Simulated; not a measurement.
# AcCl3 (P6_3/m):Pb_Ac, thermodynamic levels from a 48-atom cell

Wanted: the transition levels of a substitutional impurity in AcCl3 (P6_3/m), from a cell of 48 host atoms with 1 Ac taken out and 1 Pb put in.

Calculated with an electronic-structure code; place-levels on r2SCAN runs: charge-transition levels and formation energies with image-charge correction and potential alignment at the atomic sites.

### 1. Starting point

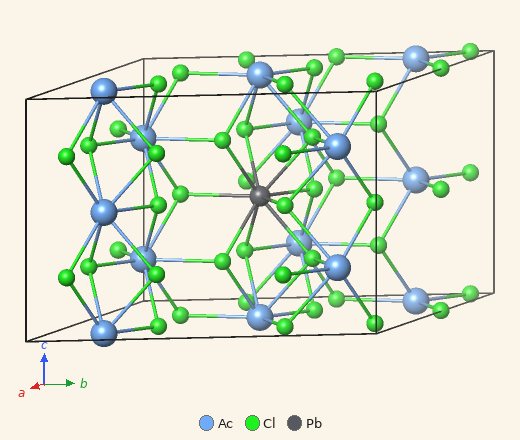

The cell as given, slightly off an axis (actinium blue, chlorine green, lead dark grey). Some periodic images of atoms are drawn too.

The cell holds 48 atoms: 11 Ac, 36 Cl and 1 Pb. Cell: a = 13.349 Å, b = 13.349 Å, c = 9.138 Å, α = 90.0°, β = 90.0°, γ = 120.0°. It derives from AcCl3 (space group P6_3/m). Nearest the centre at fractional (0.333, 0.333, 0.625): Pb29 at 0.00 Å, Cl34 at 3.04 Å, Cl47 at 3.04 Å, Cl37 at 3.04 Å, Cl40 at 3.05 Å, Cl16 at 3.05 Å, Cl44 at 3.05 Å, Cl20 at 3.05 Å.

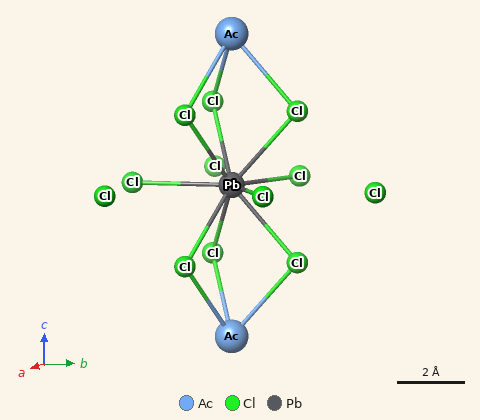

The atoms within 5 Å of the centre. Bonds to atoms that aren't drawn are left out.

As a file:

```xyz
48
Lattice="11.5605 6.6745 0.0000 -11.5605 6.6745 0.0000 0.0000 0.0000 9.1380" Properties=species:S:1:pos:R:3 pbc="T T T"
Ac   -3.8535    2.2248    3.4267
Ac    3.8535    2.2248    3.4267
Ac    0.0000    8.8993    3.4267
Ac   -7.7070    4.4497    1.1422
Ac    0.0000    4.4497    1.1422
Ac    7.7070    4.4497    1.1422
Cl   -5.6900    4.6468    3.4267
Cl    2.0171    4.6468    3.4267
Cl   -1.8365   11.3213    3.4267
Cl   -3.0158    4.0702    1.1422
Cl    4.6913    4.0702    1.1422
Cl    0.8378   10.7447    1.1422
Cl    1.8365    2.0276    1.1422
Cl   -2.0171    8.7021    1.1422
Cl    5.6900    8.7021    1.1422
Cl   -0.8378    2.6042    3.4267
Cl   -4.6913    9.2787    3.4267
Cl    3.0158    9.2787    3.4267
Cl   -8.8863    6.0979    3.4267
Cl   -1.1793    6.0979    3.4267
Cl    6.5277    6.0979    3.4267
Cl   -6.5277    7.2511    1.1422
Cl    1.1793    7.2511    1.1422
Cl    8.8863    7.2511    1.1422
Ac   -3.8535    2.2248    7.9957
Ac    3.8535    2.2248    7.9957
Ac    0.0000    8.8993    7.9957
Ac   -7.7070    4.4497    5.7112
Pb    0.0000    4.4497    5.7112
Ac    7.7070    4.4497    5.7112
Cl   -5.6900    4.6468    7.9957
Cl    2.0171    4.6468    7.9957
Cl   -1.8365   11.3213    7.9957
Cl   -3.0158    4.0702    5.7112
Cl    4.6913    4.0702    5.7112
Cl    0.8378   10.7447    5.7112
Cl    1.8365    2.0276    5.7112
Cl   -2.0171    8.7021    5.7112
Cl    5.6900    8.7021    5.7112
Cl   -0.8378    2.6042    7.9957
Cl   -4.6913    9.2787    7.9957
Cl    3.0158    9.2787    7.9957
Cl   -8.8863    6.0979    7.9957
Cl   -1.1793    6.0979    7.9957
Cl    6.5277    6.0979    7.9957
Cl   -6.5277    7.2511    5.7112
Cl    1.1793    7.2511    5.7112
Cl    8.8863    7.2511    5.7112
```

Known beforehand: the electronic dielectric constant, (3.43, 3.43, 3.72), and the static one, (7.27, 7.27, 9.66), from a response run on this crystal (DFPT, PBEsol) at that run's own cell.

The cell's shortest repeat is 9.1 Å.

### 2. What was run first

Levels follow from differences of total energies between charge states, each relaxed by itself.

Each atom starts 0.05 Å or so off its site in a random direction: a symmetric start keeps its symmetry, and would miss off-centre moves and Jahn–Teller distortions. Forces are taken at one point at (¼, ¼, ¼). The cell holds 1 electron more than the neutral one, with a uniform background that keeps it neutral on the whole.

The sampling was tested on the host first: at the k-points planned (1x1x1 shifted 0.25 0.25 0.25) its energy lies 0.000 eV an atom from the dense-mesh value, under the bound of 0.02 eV set for this test; that bounds the host's error, not the defect's.

One of the inputs; charge, spin and start change from state to state.

File qm1.relax/input.yaml:

```yaml
crystal:
  lattice:
    - [11.56053824, 6.67447992, 0.0]
    - [-11.56053829, 6.67447984, 0.0]
    - [0.0, 0.0, 4.56897723]
  atoms:
    - { symbol: Ac, position: [0.0, 0.33333333, 0.75] }
    - { symbol: Ac, position: [0.33333333, 0.0, 0.75] }
    - { symbol: Ac, position: [0.66666667, 0.66666667, 0.75] }
    - { symbol: Ac, position: [0.0, 0.66666667, 0.25] }
    - { symbol: Ac, position: [0.33333333, 0.33333333, 0.25] }
    - { symbol: Ac, position: [0.66666667, 0.0, 0.25] }
    - { symbol: Cl, position: [0.10201087, 0.59420012, 0.75] }
    - { symbol: Cl, position: [0.43534421, 0.26086679, 0.75] }
    - { symbol: Cl, position: [0.76867754, 0.92753346, 0.75] }
    - { symbol: Cl, position: [0.17447742, 0.43534421, 0.25] }
    - { symbol: Cl, position: [0.50781075, 0.10201087, 0.25] }
    - { symbol: Cl, position: [0.84114408, 0.76867754, 0.25] }
    - { symbol: Cl, position: [0.23132246, 0.07246654, 0.25] }
    - { symbol: Cl, position: [0.56465579, 0.73913321, 0.25] }
    - { symbol: Cl, position: [0.89798913, 0.40579988, 0.25] }
    - { symbol: Cl, position: [0.15885592, 0.23132246, 0.75] }
    - { symbol: Cl, position: [0.49218925, 0.89798913, 0.75] }
    - { symbol: Cl, position: [0.82552258, 0.56465579, 0.75] }
    - { symbol: Cl, position: [0.07246654, 0.84114408, 0.75] }
    - { symbol: Cl, position: [0.40579988, 0.50781075, 0.75] }
    - { symbol: Cl, position: [0.73913321, 0.17447742, 0.75] }
    - { symbol: Cl, position: [0.26086679, 0.82552258, 0.25] }
    - { symbol: Cl, position: [0.59420012, 0.49218925, 0.25] }
    - { symbol: Cl, position: [0.92753346, 0.15885592, 0.25] }
  supercell: [1, 1, 2]
  defects: [{ substitution: { at: 28, symbol: Pb } }]
total_charge: -1
basis:
  ecutwfc: 500
  xc_grid: 2
hamiltonian:
  xc: r2scan
kpoints:
  mp_grid: { grid: [1, 1, 1], shift: [0.25, 0.25, 0.25] }
scf:
  occupations: { method: fixed }
  max_iter: 60
output:
  forces: true
  charged_corrections: { epsilon: [3.43, 3.43, 3.72], static_epsilon: [7.27, 7.27, 9.66] }
relax:
  f_tol: 0.02
  max_steps: 80
  random_displacement: { amplitude: 0.05, seed: 9763 }
checkpoint:
  write: "../qm1.relax.run"
  compress: false
  write_wavefunctions: true
  write_every: 100000
```

The run is started by

```console
dft run input.yaml --threads 4 --pin off --max-ram 7536MiB --backend cpu --events-out ev --progress --plain --runs-dir out
```

The run of this state that the levels use, under r2SCAN:

File qm1.point/input.yaml:

```yaml
crystal:
  checkpoint: "../qm1.relax.run"
  host: checkpoint
total_charge: -1
basis:
  ecutwfc: 500
  xc_grid: 2
hamiltonian:
  xc: r2scan
kpoints:
  mp_grid: { grid: [1, 1, 1], shift: [0.25, 0.25, 0.25] }
scf:
  occupations: { method: fixed }
  max_iter: 60
output:
  forces: true
  eigenvalues: true
  charged_corrections:
    epsilon: [3.43, 3.43, 3.72]
    static_epsilon: [7.27, 7.27, 9.66]
    defect_position: [0.333333, 0.333333, 0.625]
  eigenstates: { localisation: true }
  populations: true
  band_densities: [{ bands: [v1, v1] }, { bands: [c1, c1] }]
  write_density: true
  write_potential: true
  volumetric_format: npy
  elf: true
checkpoint:
  read: "../qm1.relax.run"
  write: "../qm1.point.run"
  compress: false
  write_wavefunctions: false
  write_every: 100000
```

Relaxations under r2SCAN at one point at (¼, ¼, ¼); times on 4 threads of Arm Neoverse V1, shared host:

| charge | moment (μB) | occupations | outcome | steps | largest displacement against the far atoms (Å) | time |
| --- | --- | --- | --- | --- | --- | --- |
| −1 | 0 | fixed | converged | 5 | 0.06 | 4.3 min |
| 0 | 1 | fixed | converged | 4 | 0.04 | 11 min |

Single points under r2SCAN at one point at (¼, ¼, ¼); times on 4 threads of Arm Neoverse V1, shared host:

| charge | moment (μB) | occupations | outcome | time |
| --- | --- | --- | --- | --- |
| −1 | 0 | fixed | converged | 56 s |
| 0 | 1 | fixed | converged | 1.7 min |

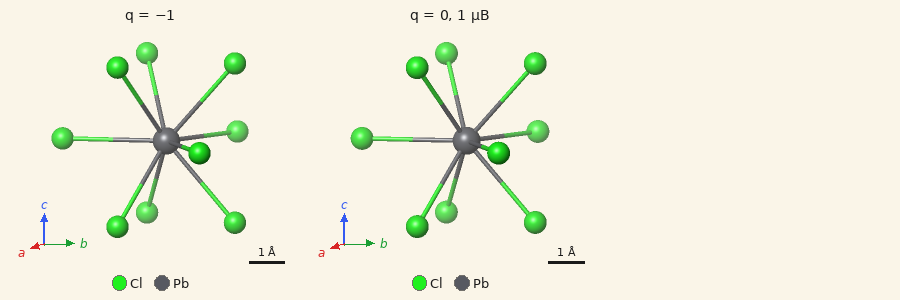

The structures near the centre after relaxation with r2SCAN, by charge.

Distances (Å) from Pb29 to the nearest atoms after relaxation with r2SCAN:

| charge | moment (μB) | 1. | 2. | 3. | 4. | 5. | 6. |
| --- | --- | --- | --- | --- | --- | --- | --- |
| −1 | 0 | Cl 3.06 | Cl 3.06 | Cl 3.07 | Cl 3.08 | Cl 3.08 | Cl 3.08 |
| 0 | 1 | Cl 3.00 | Cl 3.01 | Cl 3.02 | Cl 3.02 | Cl 3.03 | Cl 3.03 |

### 3. Levels against the band edges, r2SCAN

A charged cell interacts with its images and the background, and its potential has another zero than the host's. place-levels removes the first by a point-charge model, screened by the static dielectric constant since the ions have relaxed around the charge, and the second by comparing potentials at atoms far from the defect.

The host is a run of the defect-free crystal in the same cutoffs, grids and k-points, so that basis and sampling errors cancel in part in the differences. Its band edges come from a run of the primitive cell that searches the zone for them. Chemical potentials are energies per atom of Ac (Fm-3m) and Pb (fcc), run with the same functional and cutoff.

File levels.point.yaml:

```yaml
host:
  run: host.point.run
  levels_from: { run: edges.point.run }
states: [qm1.point.run, q0_M1.point.run]
geometry_from:
  qm1.point.run: qm1.relax.run
  q0_M1.point.run: q0_M1.relax.run
  host.point.run: host.relax.run
chemical_potentials:
  Ac:
    energy: -16042.712569
    dataset: <sha256 of the dataset>
  Pb:
    energy: -11920.854236
    dataset: <sha256 of the dataset>
epsilon: [3.43, 3.43, 3.72]
static_epsilon: [7.27, 7.27, 9.66]
vertical:
  - { from: qm1.point.run, to: qm1.point_neutral.run }
```

The run is started by

```console
dft place-levels levels.point.yaml -- --threads 4 --pin off --max-ram 7536MiB
```

Numbers of over 12 decimals in the logs are rounded to 6 here.

Output:

```text
[... repeated set-up lines and file paths are left out, and long positions are rounded to six places ...]
(0/-1) 0.278 eV above the valence edge, 5.339 eV under the conduction edge
formation energy of charge 0: +8.395 eV with the Fermi level at the valence edge
formation energy of charge -1: +8.674 eV with the Fermi level at the valence edge
vertical -1 to 0: no energy, since no alignment is typed
  the change from vertical[0].from (qm1.point.run) to vertical[0].to (qm1.point_neutral.run): by its potential at epsilon [3.43, 3.43, 3.72] it stands at 0.320 0.349 0.617, with an rms radius of about 5.0 Å (3.0 2.9 2.8 Å across the planes of the cell's [...]
  edges by r2scan of host.levels_from (edges.point.run), its mesh sampled to repeats of 27.41 Å (the valence edge +0.079 eV and the conduction edge -0.310 eV from those of the host's own run), gap 5.617 eV; the host is sampled to repeats of 16.18 Å
  the defect's cells are sampled to repeats of 16.18 Å, like sampling
  charge 0: +0.000 eV for its dipole among its images, +0.000 omitted
  charge -1: -227523.3030 eV with its correction of +0.376 eV, at epsilon [7.27, 7.27, 9.66], aligned at sites: -0.1615 eV, mean over 38 atomic sites at or beyond 4.57 Å from the defect at [0.3333, 0.3333, 0.6250], with +0.000000 for the charge's moments and [...]
  of states[1] (q0_M1.point.run): its displacements don't fall off away from the defect: farther atoms stand 0.028 Å off the host's places. [...]
  of states[0] (qm1.point.run): it parts from the run at its places by a charge that spreads by about 2.8 Å along one vector (1.6 Å or more is wide), by its potential at epsilon [3.43, 3.43, 3.72], taken for that of held ions (one typed too small widens it), [...]
  of vertical[0].from (qm1.point.run): it parts from the run at its places by a charge that spreads by about 2.8 Å along one vector (1.6 Å or more is wide), by its potential at epsilon [3.43, 3.43, 3.72], taken for that of held ions (one typed too small [...]
  of vertical[0].to (qm1.point_neutral.run): stability_check_not_made
```

Run time: 0.23 s. Hardware: 4 threads of Arm Neoverse V1, shared host.

Levels between the charges placed, in eV above the valence top:

|  | gap (eV) | (0/−1) |
| --- | --- | --- |
| r2SCAN | 5.62 | 0.28 |

Corrections by state:

| charge | moment (μB) | image terms and alignment (eV) | band filling (eV) | ε used | over the lowest of its charge, as the program ranks them, band filling apart (eV) |
| --- | --- | --- | --- | --- | --- |
| 0 | 1.0 | 0.000 | - | - | 0.000 |
| −1 | 0.0 | 0.376 | - | principal values (7.27, 7.27, 9.66) | 0.000 |

The charged structures listed were also run neutral, and place-levels reads from each pair, by the potential or the spins, how wide the charge is by which they differ; that can be the carrier of either run.

| charge | rms radius (Å) | spread where it is widest against the cell (Å) | wide from (Å) | reading |
| --- | --- | --- | --- | --- |
| −1 | 5.0 | 2.83 | 1.58 | wide |

The neutral runs of these pairs need not share the spin of the lowest neutral state, and very wide values only mean spread over the cell.

From the program's caveats on the states, each cut to its opening words:

- charge 0 (1 μB): its displacements don't fall off away from the defect: farther atoms stand 0.028 Å off the host's places
- charge 0 (1 μB): flagged: stability check not made
- charge −1: it parts from the run at its places by a charge that spreads by about 2.8 Å along one vector (1.6 Å or more is wide), by its potential at epsilon [3.43, 3.43, [...]

The host's formation energy from the elements is -2.891 eV per atom; it sets how far the chemical potentials can move.

Limit set by the element alone; other compounds of these elements are not counted. Chemical potentials from the elements' reference states: Ac 0.00 eV, Cl -3.85 eV, Pb 0.00 eV. Formation energies (Ac-rich), with the Fermi level at the valence top and at the conduction bottom (gap 5.62 eV):

| charge | at valence top (eV) | at conduction bottom (eV) | correction included (eV) |
| --- | --- | --- | --- |
| 0 | 8.40 | 8.40 | 0.00 |
| −1 | 8.67 | 3.06 | 0.38 |

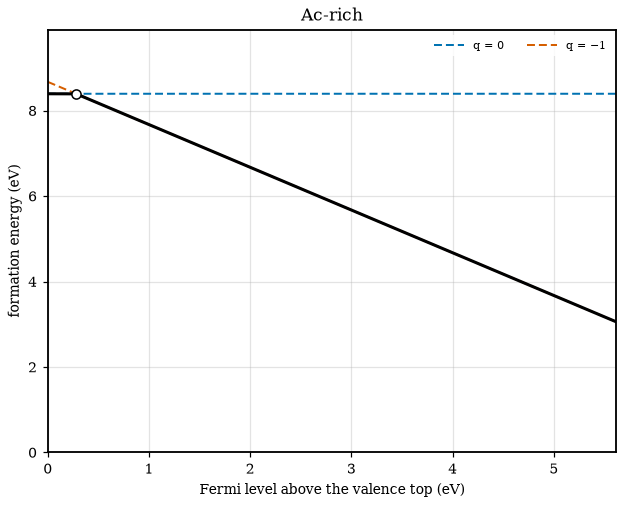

Formation energy against Fermi level; the thick line follows the lowest charge state and circles mark the transition levels.

Limit set by the element alone; other compounds of these elements are not counted. Chemical potentials from the elements' reference states: Cl 0.00 eV, Ac -11.56 eV, Pb 0.00 eV. Formation energy by charge state (Cl-rich; gap 5.62 eV):

| charge | at valence top (eV) | at conduction bottom (eV) | correction included (eV) |
| --- | --- | --- | --- |
| 0 | -3.17 | -3.17 | 0.00 |
| −1 | -2.89 | -8.51 | 0.38 |

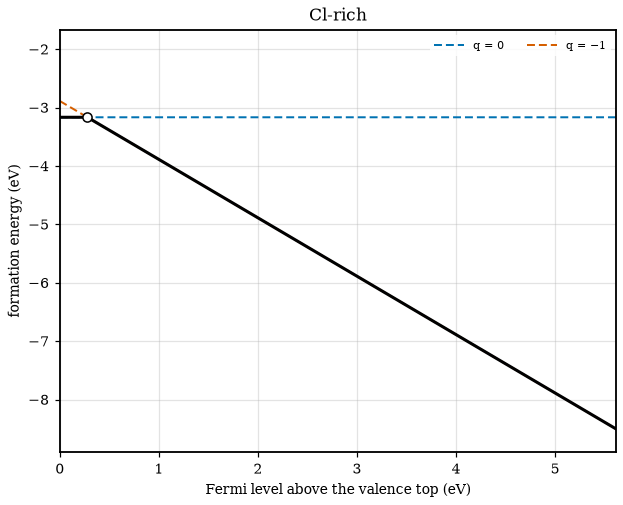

Formation energy against Fermi level; the thick line follows the lowest charge state and circles mark the transition levels.

### 4. What a wrong or other choice does

In this try the input is made faulty on purpose, to show what that does.

A choice is tested by changing it alone.

levels.try0.yaml is levels.point.yaml with these lines changed:

```diff
-epsilon: [3.43, 3.43, 3.72]
-static_epsilon: [7.27, 7.27, 9.66]
+epsilon: 1.0001
+static_epsilon: 1.0001
```

The run is started by

```console
dft place-levels levels.try0.yaml -- --threads 4 --pin off --max-ram 7536MiB
```

Output:

```text
(0/-1) 1.381 eV above the valence edge, 4.236 eV under the conduction edge
formation energy of charge 0: +8.395 eV with the Fermi level at the valence edge
formation energy of charge -1: +9.777 eV with the Fermi level at the valence edge
vertical -1 to 0: no energy, since no alignment is typed
[...]
[... the lines on each state left out ...]
```

Run time: 0.23 s. Hardware: 4 threads of Arm Neoverse V1, shared host.

The change: no screening of the image charge.

Levels in eV above the valence top; the changed ones are not the defect's:

|  | gap (eV) | (0/−1) |
| --- | --- | --- |
| changed | 5.62 | 1.38 |
| as set up | 5.62 | 0.28 |

The largest shift is 1.10 eV.

### 5. Outcome

| Item | Value |
| --- | --- |
| gap of the host | 5.62 eV (r2SCAN) |
| level (0/minus 1) | 0.28 eV above the valence top |
| lowest of the charges placed, just above the valence top (0.02 eV) | 0 |
| lowest of the charges placed, just below the conduction bottom (0.02 eV) | −1 |
| lowest formation energy at mid-gap of the charges run, Ac-rich | 5.87 eV |
| lowest formation energy at mid-gap of the charges run, Cl-rich | -5.70 eV |

What this shows: Of the charges placed (−1 and 0), the lowest changes at 0.28 eV (0/−1) above the valence top, in a gap of 5.62 eV. (0/−1) lies nearer to a band edge than the share of the finite-size correction in it (0.38 eV), and that correction holds for a localised charge alone. Charges above 0 and below −1 were not placed, so these runs say nothing of levels that involve them. States placed: 0 at 1 μB; −1 at 0 μB. Other spin states or structures, where not listed, weren't placed. Pb is taken at its element; compounds, which aren't counted here, bound the chemical potentials and would shift these formation energies. The lowest formation energy (Cl-rich) is negative across the gap, so the defect would form by itself: these chemical potentials lie beyond what competing compounds allow, or the host is unstable against it. What this leaves open: one k-point off the zone centre stands for the whole zone; r2SCAN makes the gap too small and tends to spread out bound carriers; where a gas molecule sets a chemical potential or the host's formation energy, its binding is uncorrected; spin–orbit coupling, which can matter with heavy atoms, is left out.

[Logs are printed without paths, hosts, clocks, repeated set-up lines and the standing remarks that a program may print on its own settings, such as how far it seeks lower states.]

[Hosts, paths, dates, database ids (printed as entryN), source tags and the programs' standing remarks are cut or masked in the printed files.]

[Where a table of states has a column of steps, it counts the stored structures, which are thinned; the runs took as many ionic steps or more.]

[A defect's name tells the site on which it was built; relaxed atoms can leave that site.]

[For some hosts the program warned that the k-mesh of the response run may be too coarse for force constants and the static dielectric constant; such warnings are not shown here.]
